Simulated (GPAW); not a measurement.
# Energy loss in ZnS at growing momentum

ZnS, cubic, space group F4̄3m (No. 216), with a = 5.404 Å. GPAW computed the loss function with LDA in the random-phase approximation, with local fields, on 12 × 12 × 12 k-points and with Lorentzian lines of 0.20 eV full width. Each curve belongs to one momentum that the fast electron hands over, and is widened by a Gaussian of 0.8 eV, much as a spectrometer would do.

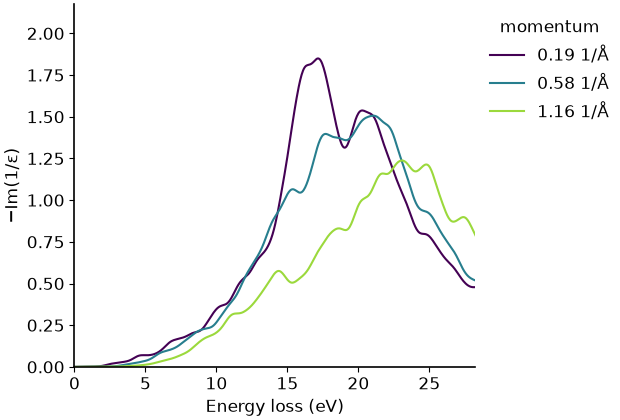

| momentum (1/Å) | highest point (eV) | its height |
| --- | --- | --- |
| 0.19 | 17.2 | 1.85 |
| 0.58 | 21.1 | 1.51 |
| 1.16 | 23.1 | 1.24 |

The highest point moves up with momentum, from 17.2 to 23.1 eV. Such a step can come from weight that passes from one maximum to another, rather than from one excitation that shifts. The momentum points along a cube edge.

Small ripples in the curves can come from the mesh.

Measured cost of this study's runs, whether or not they are used above (GPAW, LDA, ZnS, 2 atoms, cutoff 400 eV), all on 1 thread of Arm Neoverse V2, shared host:

| run | k-mesh | local-field cutoff | wall time |
| --- | --- | --- | --- |
| SCF | 7×7×7 | – | 4.2 s |
| states at fixed density | 12×12×12 | – | 39 s |
| loss spectrum | 12×12×12 | 80 eV | 22 s |

Each time is that of one step. Some steps read the files of earlier runs, which need not all be listed here.
